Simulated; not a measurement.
# LiVSi2O6: the spin model worked by hand

The couplings of LiVSi2O6 come from one DFT run. What ordering temperature do they give in mean field, and can the program's values be reproduced by hand?

Method: PBEsol with U = 3.2 eV on V d; plane-wave spin-polarised DFT, collinear, default PAW files, exchange couplings from one run's states.

**What experiment says.**

“Quenching of the Haldane gap in LiVSi2O6 and related compounds” (2006, arxiv:cond-mat/0606150) reports for LiVSi2O6, monoclinic pyroxene, by 7Li NMR spectra and spin-lattice relaxation (solid-state synthesised powder with 5 mass percent SiO2): ordering temperature (Neel temperature) 24 K [from NMR in an applied field of several tesla; susceptibility shows no clear anomaly at …].

In doubt: warnings of the run leave room for a lower electronic state (in some of the runs), so energies may not be the lowest and differences between runs may mislead; couplings from runs with rigid moments are approximate, which bears on exchange couplings and what follows from them.

### 1. Starting point

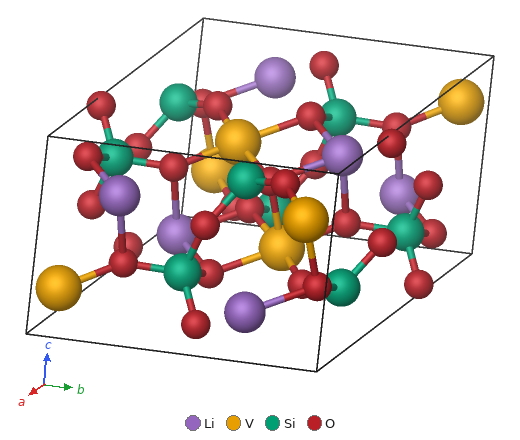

Start, viewed slightly off an axis; lithium purple, vanadium orange, silicon teal, oxygen red. This picture shows the conventional cell, with its axes. Bonds to atoms that aren't drawn are left out. Some periodic images of atoms are drawn too.

### 2. Given

Input file input.yaml:

```yaml
crystal:
  lattice:
    - [4.81495, -4.2925, 0.0]
    - [4.81495, 4.2925, 0.0]
    - [-1.7905958711, 0.0, 4.9965433768]
  atoms:
    - { symbol: Li, position: [0.7346, 0.2654, 0.25] }
    - { symbol: Li, position: [0.2654, 0.7346, 0.75] }
    - { symbol: V, position: [0.09406, 0.90594, 0.25], spin: 1.5 }
    - { symbol: V, position: [0.90594, 0.09406, 0.75], spin: -1.5 }
    - { symbol: Si, position: [0.6125, 0.79384, 0.23103] }
    - { symbol: Si, position: [0.20616, 0.3875, 0.26897] }
    - { symbol: Si, position: [0.3875, 0.20616, 0.76897] }
    - { symbol: Si, position: [0.79384, 0.6125, 0.73103] }
    - { symbol: O, position: [0.03025, 0.20297, 0.15523] }
    - { symbol: O, position: [0.79703, 0.96975, 0.34477] }
    - { symbol: O, position: [0.96975, 0.79703, 0.84477] }
    - { symbol: O, position: [0.20297, 0.03025, 0.65523] }
    - { symbol: O, position: [0.37116, 0.89068, 0.17301] }
    - { symbol: O, position: [0.10932, 0.62884, 0.32699] }
    - { symbol: O, position: [0.62884, 0.10932, 0.82699] }
    - { symbol: O, position: [0.89068, 0.37116, 0.67301] }
    - { symbol: O, position: [0.64142, 0.64714, 0.94193] }
    - { symbol: O, position: [0.35286, 0.35858, 0.55807] }
    - { symbol: O, position: [0.35858, 0.35286, 0.05807] }
    - { symbol: O, position: [0.64714, 0.64142, 0.44193] }
magnetization:
  spin_polarized: true
kpoints:
  mp_grid: { grid: [4, 4, 6] }
  band_path:
    path:
      - [0.0, 0.0, 0.0]
      - [0.5, 0.0, 0.0]
      - [0.5, 0.5, 0.0]
      - [0.0, 0.0, 0.0]
      - [0.0, 0.0, 0.5]
      - [0.5, 0.5, 0.5]
      - [0.0, 0.5, 0.0]
    npoints: 11
hamiltonian:
  xc: pbesol
  hubbard:
    sites: [{ species: V, l: d, u_eff: 3.2, starting_ns: occupation_matrices }]
    projectors: ortho-atomic
scf:
  occupations: { method: fermi_dirac, width: 0.1 }
  lower_state_search: "off"
output:
  write_bands: true
  eigenstates:
    nscf_kmesh: { grid: [4, 4, 6] }
    top_band: c120
    exchange_couplings: { magnetic: [{ species: V }] }
checkpoint:
  read: ground.run
```

Run with:

```bash
$ dft run input.yaml --threads 32 --pin off --max-ram 92160MiB --backend cuda --events-out ev --progress --plain --runs-dir out --max-vram 78GiB
```

Numbers of over 12 decimals in the logs are rounded to 6 here.

What it wrote:

```text
Warning: checkpoint.read: this deck types DFT+U occupations (hamiltonian.hubbard.sites[].starting_ns) that are not shown to be those of the saved run. The run lays them and its moments on the saved charge alone, without the saved matrices and orbitals. Where it can, it adopts starting moments for atoms that the deck gives none. It can end on another state than the saved one. A deck that types no starting_ns takes the saved state as far as its other differences allow
[...]
site 3 (l=d) ↑: largest change of an orbital's occupation 0.0000; electrons 0.6427 specified, 0.6427 found; spectral distance 0.0000
--- Band table (eV; the first three rows and the last of 68) ---
  k-point 0 ↑: bands = [... 56 lower, 5.2374, 5.4872, 6.6689, 6.8925, 9.3153, 10.4923]
  k-point 1 ↑: bands = [... 56 lower, 5.2565, 5.3699, 6.6905, 6.8421, 9.3178, 10.4909]
  k-point 2 ↑: bands = [... 56 lower, 5.2630, 5.3131, 6.6919, 6.7746, 9.3224, 10.4862]
  k-point 33 ↓: bands = [... 56 lower, 5.0553, 5.0743, 6.7808, 6.8078, 9.2542, 10.3958]
Occupation matrices written to <dir>
[key lines of the parts left out:]
SCF converged after 12 iterations
Fermi energy:    8.077451 eV
```

It took 18 s on 1 × NVIDIA GB200 with 32 threads of Arm Neoverse V2, shared host; peak memory 3.8 GiB; 3.3 min of CPU time.

This run about the antiferromagnetic state, at constrained moments, gave the couplings below. The convention is E = −Σ J_ij e_i·e_j over ordered pairs of unit vectors, so every pair counts twice and J > 0 favours parallel moments. The V atoms that carry the moments see the same couplings, so one of them stands for all; s is +1 for neighbours whose moment is parallel in this state and −1 for opposed ones.

```
distance (Å)  neighbours z   s  J (meV)
        3.11             2  -1    -3.63
        5.31             2  +1  -0.0353
        5.36             2  -1   -0.014
        6.45             4  +1   0.0982
```

Shells beyond 6.45 Å are left out: from this cut on the running sum stays, over the next shells, within 2.5 % of the sum out to 11.5 Å, so closeness to the program's value is partly built in; the exercise shows the formula.

### 3. The molecular field

In mean field each spin sees h = 2 J₀ m along its own direction, with J₀ = Σ z s J (the 2 comes from counting each pair twice). For classical unit spins m = coth x − 1/x with x = h/k_BT, which is x/3 for small x, so order sets in at k_BT = 2 J₀/3.

| distance (Å) | z × s × J | term (meV) | running J₀ (meV) | 2 J₀/3k_B (K) |
| --- | --- | --- | --- | --- |
| 3.11 | 2 × (-1) × (-3.63) | 7.26 | 7.26 | 56.2 |
| 5.31 | 2 × (+1) × (-0.0353) | -0.0706 | 7.19 | 55.6 |
| 5.36 | 2 × (-1) × (-0.014) | 0.028 | 7.22 | 55.8 |
| 6.45 | 4 × (+1) × (0.0982) | 0.393 | 7.61 | 58.9 |

With k_B = 0.08617 meV/K: T = 2 × 7.610 / (3 × 0.08617) = 58.9 K. The program, summing all shells, gives 58.7 K.

### 4. Energies of other orders

The energy of a collinear order is −Σ z s J a spin, with the signs s of that order. Summed by program over every pair out to 11.5 Å, against the free energies of self-consistent runs at a smearing of 0.1 eV (meV a magnetic atom, above «antiferro +−»; q in fractions of the reciprocal vectors of the smallest cell):

| typed order | from the couplings | self-consistent | largest moment (μB) |
| --- | --- | --- | --- |
| antiferro q=(1/2,1/2,0) +−−+ | 0.795 | 0.793 | 1.48 |
| antiferro q=(0,0,1/2) +−+− | 7.13 | 6.77 | 1.49 |
| antiferro q=(0,1/2,1/2) +−+− | 7.46 | 7.08 | 1.49 |
| ferro ++ | 14.5 | 13.9 | 1.49 |

### 5. Results

| Item | Value |
| --- | --- |
| J₀ from the table | 7.61 meV |
| mean-field temperature by hand | 58.9 K |
| mean-field temperature of the program | 58.7 K |

The table gives J₀ = 7.61 meV and a mean-field temperature of 58.9 K, 0.25 % from the program's value. Summed by distance, the neighbours at 3.11 Å support the order most, with 7.26 meV. The couplings miss the energies of the other orders by up to 5 %; leaving out the last 1 Å of pairs moves the sums by under 0.01 meV. Fluctuations lower the estimate: 14.4 K by Tyablikov, against 58.7 K in mean field. Possible causes of the miss against experiment: the U used is a customary value (see the range over U); classical spins order lower than quantum ones.

Caveats: The temperatures are classical; the common factor (S+1)/S = 2 would raise each of them, so which level comes nearest to experiment can rest on a cancellation. In sibling runs with other settings (the kind of rotation, the functional, the Hubbard U and Hund's J; 3 of 6 at rigid moments) the mean-field temperature, where this order stays the lowest by its couplings, runs from 44.1 to 81.2 K. This exercise is set only for crystals whose listed pairs give the program's mean-field value within 4 %, so that agreement is no test of the method. Temperatures are for classical spins of fixed length. The cell is a database entry; whether it is the phase that this substance takes at low temperature was not checked, so the results belong to this structure alone. The program's own search for lower states was off in the run that this rests on.

Computed beside measured:

| quantity | measured | mean field, by hand | Tyablikov |
| --- | --- | --- | --- |
| ordering temperature (K) | 24 | 58.9 (+145.3 %) | 14.4 (-40.1 %) |

Measured values from arxiv:cond-mat/0606150 (2006).

How well it matches: For the ordering temperature, of the levels listed nearest comes Tyablikov (-40.1 %) and farthest mean field, by hand (+145.3 %).

[Logs and program files are shortened in this print: banners, set-up blocks, solver, clock and traceback lines can be left out without a mark of their own.]

[Logs are printed without paths, hosts, clocks, repeated set-up lines and the standing remarks that a program may print on its own settings, such as how far it seeks lower states.]

[Hosts, paths, dates, database ids (printed as entryN), source tags and the programs' standing remarks are cut or masked in the printed files.]

[Where a cell is said to come from a database of computed structures, the database is the Materials Project.]
